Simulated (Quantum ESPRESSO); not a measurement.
# Bands by layer and vacuum level of monolayer T-TiTe2, part 4 of 7

How far below the vacuum do the levels of monolayer T-TiTe2 lie, and where along the normal do they sit? Spin–orbit coupling is left out of the bands unless a step names it.

From the literature, measured:
- Band energy, conduction band minimum at M against Fermi level: -0.08 eV (ARPES, 21.2 eV photons; MBE-grown single layer, measured above the CDW transition; Relative to Fermi level, so depends on doping and substrate charge transfer; telluride end of the alloy series). “Controlling the Charge Density Wave Transition in Single-Layer TiTe2xSe2(1–x) Alloys by Band Gap Engineering”, 2023, pmc:10786161.

Quantum ESPRESSO 7.5; DFT, PBEsol, plane waves, ultrasoft GBRV pseudopotentials, scalar-relativistic.

So far. Step 2 (The crystal that the slab is cut from: self-consistent …): The run ends at a pressure of -2.23 GPa, with forces up to 0.10 eV/Å. Step 4 (Projected DOS and spectra): At the Fermi level the DOS is 1.29 states/eV a cell, and on the broadened curves Ti 3d holds 69 % of the total there.

### Step 5. Relaxing the atoms

System of this step: TiTe2. The cell holds 3 atoms: 2 Te and 1 Ti. Cell: a = 3.777 Å, b = 3.777 Å, c = 18.415 Å, α = 90.0°, β = 90.0°, γ = 120.0°. It derives from TiTe2. How the cell was made: sheets cut from a layered crystal; 1 sheet. Regions: L1, 1 atom (1 Te); L2, 1 atom (1 Ti); L3, 1 atom (1 Te). Vacuum lies along c.

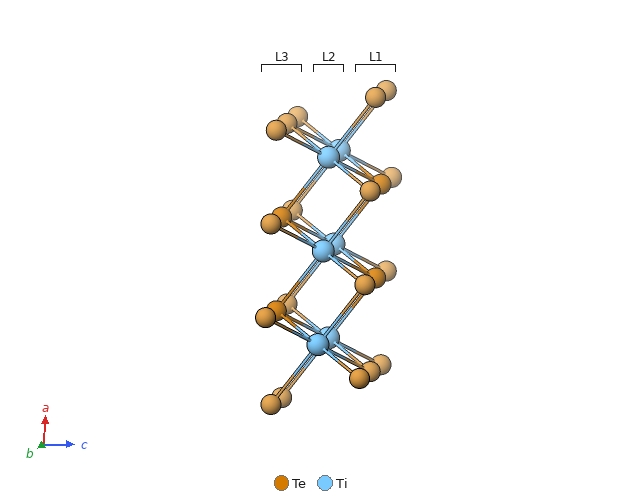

The cell of this step (tellurium orange, titanium blue). 2×1×1 cells are drawn. Some periodic images of atoms are drawn too.

The cut or typed positions aren't at rest, and spectra shift with geometry, so the relaxation comes first. A dispersion term is on.

The input, relax.in:

```
&control
  calculation = 'relax'
  prefix = 'pes'
  outdir = './tmp'
  pseudo_dir = './pp'
  tprnfor = .true.
  nstep = 45
  forc_conv_thr = 0.00117
/
&system
  ibrav = 0
  nat = 3
  ntyp = 2
  ecutwfc = 40.0
  ecutrho = 200.0
  occupations = 'smearing'
  nbnd = 20
  smearing = 'fd'
  degauss = 0.00147
  vdw_corr = 'dft-d3'
  dftd3_version = 4
/
&electrons
  conv_thr = 1.8e-08
  mixing_beta = 0.3
  electron_maxstep = 120
  mixing_mode = 'local-TF'
/
&ions
/
ATOMIC_SPECIES
Te 127.6000 te_pbesol_v1.uspp.F.UPF
Ti 47.8670 ti_pbesol_v1.4.uspp.F.UPF
CELL_PARAMETERS angstrom
 3.777000000 0.000000000 0.000000000
 -1.888500000 3.270977950 0.000000000
 0.000000000 0.000000000 18.415348800
ATOMIC_POSITIONS crystal
Te 0.666666667 0.333333333 0.592731037
Ti 0.000000000 0.000000000 0.500000000
Te 0.333333333 0.666666667 0.407268963
K_POINTS automatic
6 6 1 0 0 0
```

On the command line:

```console
> OMP_NUM_THREADS=1 mpirun -n 4 pw.x -nk 4 -in relax.in > relax.out
```

The program printed:

```text
[banner, memory and clock lines left out]
Program PWSCF v.7.5 starts

          URL

     Message from routine setup:
     using ibrav=0 with symmetry is DISCOURAGED, use correct ibrav instead

     G-vector sticks info

     bravais-lattice index     =            0
     lattice parameter (alat)  =       7.1375  a.u.
     unit-cell volume          =    1535.3279 (a.u.)^3
     number of atoms/cell      =            3
     number of atomic types    =            2
     number of electrons       =        24.00
     number of Kohn-Sham states=           20
     kinetic-energy cutoff     =      40.0000  Ry
     charge density cutoff     =     200.0000  Ry
     scf convergence threshold =      1.8E-08
     mixing beta               =       0.3000
     number of iterations used =            8  local-TF  mixing
     energy convergence thresh.=      1.0E-04
     force convergence thresh. =      1.2E-03
     Exchange-correlation= SLA  PW   PSX  PSC
                           (   1   4  10   8   0   0   0)
     nstep                     =           45

     celldm(1)=   7.137496  celldm(2)=   0.000000  celldm(3)=   0.000000
     celldm(4)=   0.000000  celldm(5)=   0.000000  celldm(6)=   0.000000

     crystal axes: (cart. coord. in units of alat)
               a(1) = (   1.000000   0.000000   0.000000 )
               a(2) = (  -0.500000   0.866025   0.000000 )
               a(3) = (   0.000000   0.000000   4.875655 )

     reciprocal axes: (cart. coord. in units 2 pi/alat)
               b(1) = (  1.000000  0.577350 -0.000000 )
               b(2) = (  0.000000  1.154701  0.000000 )
               b(3) = (  0.000000 -0.000000  0.205101 )

     PseudoPot. # 1 for Te read from file:
     ./pp/te_pbesol_v1.uspp.F.UPF
     Pseudo is Ultrasoft + core correction, Zval =  6.0
     Generated by new atomic code, or converted to UPF format
     Using radial grid of  891 points,  5 beta functions with:
                l(1) =   0
                l(2) =   0
                l(3) =   1
                l(4) =   1
                l(5) =   2
     Q(r) pseudized with  6 coefficients,  rinner =    1.800   1.800   1.800
                                                       1.800   1.800

     PseudoPot. # 2 for Ti read from file:
     ./pp/ti_pbesol_v1.4.uspp.F.UPF
     Pseudo is Ultrasoft + core correction, Zval = 12.0
     Generated by new atomic code, or converted to UPF format
     Using radial grid of  851 points,  6 beta functions with:
                l(1) =   0
                l(2) =   0
                l(3) =   1
                l(4) =   1
                l(5) =   2
                l(6) =   2
     Q(r) pseudized with  6 coefficients,  rinner =    1.000   1.000   1.000
                                                       1.000   1.000

     atomic species   valence    mass     pseudopotential
     Te                6.00   127.60000     Te( 1.00)
     Ti               12.00    47.86700     Ti( 1.00)

     12 Sym. Ops., with inversion, found

   Cartesian axes

     site n.     atom                  positions (alat units)
         1        Te     tau(   1) = (   0.5000000   0.2886751   2.8899520  )
         2        Ti     tau(   2) = (   0.0000000   0.0000000   2.4378275  )
         3        Te     tau(   3) = (  -0.0000000   0.5773503   1.9857029  )

     DFT-D3 Dispersion Correction (3-body terms):
       Reference C6 values for interpolation:

         atom   Coordination number   C6
         Ti         0.000          2723.84
         Ti         1.830           604.00
         Ti         3.868           643.18
         Te         0.000           851.07
         Te         0.981           850.20
         Te         1.964           837.16

       Values used:

         atom   Coordination number  R0_AB[au]  C6      C8
         Te         3.666            3.676    837.16  84978.06
         Ti         6.328            3.557    643.18  76289.64
         Te         3.666            3.676    837.16  84978.06

         Molecular C6 ( Ry / a.u.^6 ) =      6908.82

     number of k points=     7  Fermi-Dirac smearing, width (Ry)=  0.0015
                       cart. coord. in units 2pi/alat
        k(    1) = (   0.0000000   0.0000000   0.0000000), wk =   0.0555556
        k(    2) = (   0.0000000   0.1924501   0.0000000), wk =   0.3333333
        k(    3) = (   0.0000000   0.3849002   0.0000000), wk =   0.3333333
        k(    4) = (   0.0000000  -0.5773503   0.0000000), wk =   0.1666667
        k(    5) = (   0.1666667   0.2886751   0.0000000), wk =   0.3333333
        k(    6) = (   0.1666667   0.4811252   0.0000000), wk =   0.6666667
        k(    7) = (   0.3333333   0.5773503   0.0000000), wk =   0.1111111

     Dense  grid:    73207 G-vectors     FFT dimensions: (  36,  36, 160)

     Smooth grid:    52455 G-vectors     FFT dimensions: (  30,  30, 144)

     Initial potential from superposition of free atoms

     starting charge      22.9996, renormalised to      24.0000

     negative rho (up, down):  3.555E-03 0.000E+00
     Starting wfcs are   18 randomized atomic wfcs +    2 random wfcs

     per-process dynamical memory:    59.7 Mb

     Self-consistent Calculation

     iteration #  1     ecut=    40.00 Ry     beta= 0.30
     Davidson diagonalization with overlap
     ethr =  1.00E-02,  avg # of iterations =  5.1

     negative rho (up, down):  2.008E-03 0.000E+00

     total energy              =    -172.27123844 Ry
     estimated scf accuracy    <       0.85950958 Ry

     iteration #  2     ecut=    40.00 Ry     beta= 0.30
     Davidson diagonalization with overlap
     ethr =  3.58E-03,  avg # of iterations =  1.0

     negative rho (up, down):  1.353E-03 0.000E+00

     total energy              =    -172.24644383 Ry
     estimated scf accuracy    <       0.30998608 Ry

     iteration #  3     ecut=    40.00 Ry     beta= 0.30
     Davidson diagonalization with overlap
     ethr =  1.29E-03,  avg # of iterations =  1.7

     negative rho (up, down):  1.062E-03 0.000E+00

     total energy              =    -172.20720045 Ry
     estimated scf accuracy    <       0.12975801 Ry

     iteration #  4     ecut=    40.00 Ry     beta= 0.30
     Davidson diagonalization with overlap
     ethr =  5.41E-04,  avg # of iterations =  3.4

     negative rho (up, down):  1.186E-03 0.000E+00

     total energy              =    -172.22392775 Ry
     estimated scf accuracy    <       0.01178883 Ry

     iteration #  5     ecut=    40.00 Ry     beta= 0.30
     Davidson diagonalization with overlap
     ethr =  4.91E-05,  avg # of iterations =  8.1

     negative rho (up, down):  1.213E-03 0.000E+00

[...]
per-process dynamical memory:    89.1 Mb

     Self-consistent Calculation

[...]
total energy              =    -172.22289649 Ry
[...]
End of self-consistent calculation

[...]
k = 0.0000-0.5774 0.0000 (  6572 PWs)   bands (ev):

[...]
k = 0.1667 0.4811 0.0000 (  6571 PWs)   bands (ev):

[...]
k = 0.3333 0.5774 0.0000 (  6591 PWs)   bands (ev):

[...]
2.0037   4.7134   5.8611   5.8611

     the Fermi energy is    -0.5497 ev

!    total energy              =    -172.22289649 Ry
[...]
smearing contrib. (-TS)   =      -0.00018058 Ry
     internal energy E=F+TS    =    -172.22271591 Ry

     The total energy is F=E-TS. E is the sum of the following terms:
     one-electron contribution =    -594.95298155 Ry
     hartree contribution      =     297.96247918 Ry
     xc contribution           =     -46.57960813 Ry
     ewald contribution        =     171.41191852 Ry
     DFT-D3 Dispersion         =      -0.06452393 Ry

     convergence has been achieved in   8 iterations

[...]
Forces acting on atoms (cartesian axes, Ry/au):

     atom    1 type  1   force =     0.00000000    0.00000000   -0.00271425
     atom    2 type  2   force =    -0.00000000    0.00000000    0.00000000
     atom    3 type  1   force =     0.00000000    0.00000000    0.00271425

     Total force =     0.003839     Total SCF correction =     0.000008
     Energy error            =      1.1E-04 Ry
     Gradient error          =      2.7E-03 Ry/Bohr

     number of scf cycles    =   4
     number of bfgs steps    =   3

     energy             old  =    -172.2227842174 Ry
     energy             new  =    -172.2228964918 Ry

     CASE: energy            _new < energy            _old

     new trust radius        =       0.0148408594 bohr
     new conv_thr            =       0.0000000002 Ry

ATOMIC_POSITIONS (crystal)
Te               0.6666666670        0.3333333330        0.5913879097
Ti              -0.0000000000        0.0000000000        0.5000000000
Te               0.3333333330        0.6666666670        0.4086120903

     XML data file
     NEW-OLD atomic charge density approx. for the potential

[...]
per-process dynamical memory:    89.1 Mb

     Self-consistent Calculation

     iteration #  1     ecut=    40.00 Ry     beta= 0.30
     Davidson diagonalization with overlap
     ethr =  1.00E-06,  avg # of iterations =  3.9

[...]
total energy              =    -172.22293354 Ry
     estimated scf accuracy    <       0.00004570 Ry

     iteration #  2     ecut=    40.00 Ry     beta= 0.30
     Davidson diagonalization with overlap
     ethr =  1.90E-07,  avg # of iterations =  1.9

     negative rho (up, down):  3.436E-03 0.000E+00

     total energy              =    -172.22293574 Ry
     estimated scf accuracy    <       0.00000766 Ry

     iteration #  3     ecut=    40.00 Ry     beta= 0.30
     Davidson diagonalization with overlap
     ethr =  3.19E-08,  avg # of iterations =  1.9

     negative rho (up, down):  3.440E-03 0.000E+00

     total energy              =    -172.22293615 Ry
     estimated scf accuracy    <       0.00000117 Ry

     iteration #  4     ecut=    40.00 Ry     beta= 0.30
     Davidson diagonalization with overlap
     ethr =  4.89E-09,  avg # of iterations =  2.0

     negative rho (up, down):  3.440E-03 0.000E+00

     total energy              =    -172.22293628 Ry
     estimated scf accuracy    <       0.00000006 Ry

     iteration #  5     ecut=    40.00 Ry     beta= 0.30
     Davidson diagonalization with overlap
     ethr =  2.69E-10,  avg # of iterations =  3.6

     negative rho (up, down):  3.438E-03 0.000E+00

     total energy              =    -172.22293630 Ry
     estimated scf accuracy    <       0.00000001 Ry

     iteration #  6     ecut=    40.00 Ry     beta= 0.30
     Davidson diagonalization with overlap
     ethr =  6.18E-11,  avg # of iterations =  1.7

     negative rho (up, down):  3.437E-03 0.000E+00

     total energy              =    -172.22293630 Ry
     estimated scf accuracy    <          3.2E-09 Ry

     iteration #  7     ecut=    40.00 Ry     beta= 0.30
     Davidson diagonalization with overlap
     ethr =  1.34E-11,  avg # of iterations =  2.0

     negative rho (up, down):  3.437E-03 0.000E+00

     total energy              =    -172.22293630 Ry
     estimated scf accuracy    <          4.1E-10 Ry

     iteration #  8     ecut=    40.00 Ry     beta= 0.30
     Davidson diagonalization with overlap
     ethr =  1.72E-12,  avg # of iterations =  2.0

     negative rho (up, down):  3.434E-03 0.000E+00

     End of self-consistent calculation

          k = 0.0000 0.0000 0.0000 (  6509 PWs)   bands (ev):

[...]
3.0095   3.5381   4.0599   4.5029

          k = 0.0000 0.1925 0.0000 (  6549 PWs)   bands (ev):

[...]
2.7084   3.9660   4.4387   4.9839

          k = 0.0000 0.3849 0.0000 (  6558 PWs)   bands (ev):

[...]
2.6348   4.3267   5.0822   5.3982

          k = 0.0000-0.5774 0.0000 (  6572 PWs)   bands (ev):

   -57.7483 -34.1357 -34.1024 -34.0821 -10.9002 -10.8661  -5.3006  -4.4164
    -2.7339  -2.3011  -2.1720  -1.2171  -0.5596   0.6764   0.9693   2.6070
     2.6734   4.1471   4.4389   5.2624

          k = 0.1667 0.2887 0.0000 (  6529 PWs)   bands (ev):

   -57.7495 -34.1174 -34.1008 -34.0857 -11.7020 -11.1120  -3.8219  -3.7385
    -3.1124  -2.2456  -1.9443  -1.2959   0.0688   0.6878   0.9760   1.7529
     2.3468   4.7064   5.0307   5.6820

          k = 0.1667 0.4811 0.0000 (  6571 PWs)   bands (ev):

   -57.7483 -34.1300 -34.1081 -34.0822 -10.9949 -10.7978  -4.7902  -4.2106
    -2.9576  -2.6493  -2.4773  -2.0148   0.1715   0.7200   0.8784   1.7825
     2.6192   4.6375   5.4391   6.0338

          k = 0.3333 0.5774 0.0000 (  6591 PWs)   bands (ev):

   -57.7479 -34.1224 -34.1224 -34.0810 -10.7023 -10.7023  -4.3600  -4.1435
    -4.1435  -3.1108  -2.3482  -2.3482   0.4660   0.7671   0.7671   2.0123
     2.0123   4.7347   5.8811   5.8811

     the Fermi energy is    -0.5472 ev

!    total energy              =    -172.22293630 Ry
     estimated scf accuracy    <          9.1E-11 Ry
     smearing contrib. (-TS)   =      -0.00018184 Ry
     internal energy E=F+TS    =    -172.22275446 Ry

     The total energy is F=E-TS. E is the sum of the following terms:
     one-electron contribution =    -596.18995432 Ry
     hartree contribution      =     298.58016439 Ry
     xc contribution           =     -46.58751192 Ry
     ewald contribution        =     172.03915377 Ry
     DFT-D3 Dispersion         =      -0.06460637 Ry

     convergence has been achieved in   8 iterations

     negative rho (up, down):  3.434E-03 0.000E+00

     Forces acting on atoms (cartesian axes, Ry/au):

     atom    1 type  1   force =     0.00000000   -0.00000000    0.00003533
     atom    2 type  2   force =     0.00000000   -0.00000000    0.00000000
     atom    3 type  1   force =     0.00000000    0.00000000   -0.00003533

     Total force =     0.000050     Total SCF correction =     0.000001
     Energy error            =      4.0E-05 Ry
     Gradient error          =      3.5E-05 Ry/Bohr

     bfgs converged in   5 scf cycles and   4 bfgs steps
     (criteria: energy <  1.0E-04 Ry, force <  1.2E-03 Ry/Bohr)

     End of BFGS Geometry Optimization

     Final energy             =    -172.2229362997 Ry

     File ./tmp/pes.bfgs deleted, as requested
Begin final coordinates

ATOMIC_POSITIONS (crystal)
Te               0.6666666670        0.3333333330        0.5913879097
Ti              -0.0000000000        0.0000000000        0.5000000000
Te               0.3333333330        0.6666666670        0.4086120903
End final coordinates

     XML data file, charge density, pseudopotentials, collected wavefunctions

                                        0.00s GPU  (     341 calls)
```

Run time: 18 s. Hardware: 4 MPI ranks of AMD EPYC 9R45, shared host.

Relaxation path:

| step | energy less that of the first step (eV) | largest force (eV/Å) |
| --- | --- | --- |
| 1 | 0.0000 | 0.2187 |
| 2 | -0.0018 | 0.1795 |
| 3 | -0.0034 | 0.1358 |
| 4 | -0.0049 | 0.0698 |
| 5 | -0.0054 | 0.0009 |

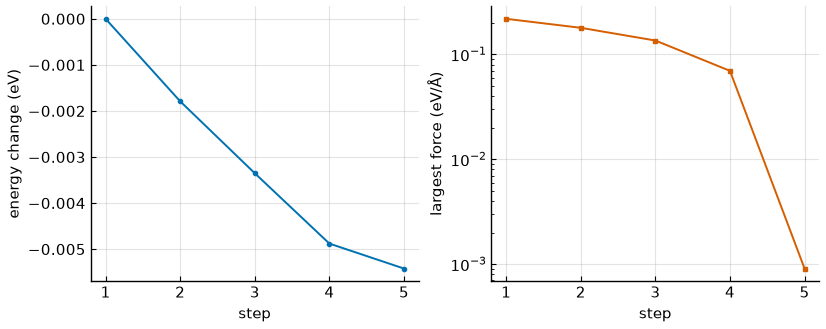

Energy and largest force along the relaxation.

The atoms that moved most (Å):

| atom | dx | dy | dz | length |
| --- | --- | --- | --- | --- |
| Te3 | 0.000 | 0.000 | 0.025 | 0.025 |
| Te1 | 0.000 | 0.000 | -0.025 | 0.025 |

Final coordinates:

```
CELL_PARAMETERS angstrom
3.77700 0.00000 0.00000
-1.88850 3.27098 0.00000
0.00000 0.00000 18.41535
ATOMIC_POSITIONS crystal
Te 0.66667 0.33333 0.59139
Ti 0.00000 0.00000 0.50000
Te 0.33333 0.66667 0.40861
```

Numbers from this step:

| Quantity | Value |
| --- | --- |
| free energy | -2343.2124 eV |
| Fermi energy | -0.5472 eV |

The relaxation ends 1.8 meV an atom lower, with a largest force of 9.1e-4 eV/Å.

(Continued in part 5 of 7.)

[Logs are printed without paths, hosts, clocks, repeated set-up lines and the standing remarks that a program may print on its own settings, such as how far it seeks lower states.]

[Hosts, paths, dates, database ids (printed as entryN), source tags and the programs' standing remarks are cut or masked in the printed files.]

[Maps of the electrostatic potential energy from the unnamed code leave out the sawtooth potential of an applied field or a dipole correction, so their vacuum need not be flat; work functions include it.]
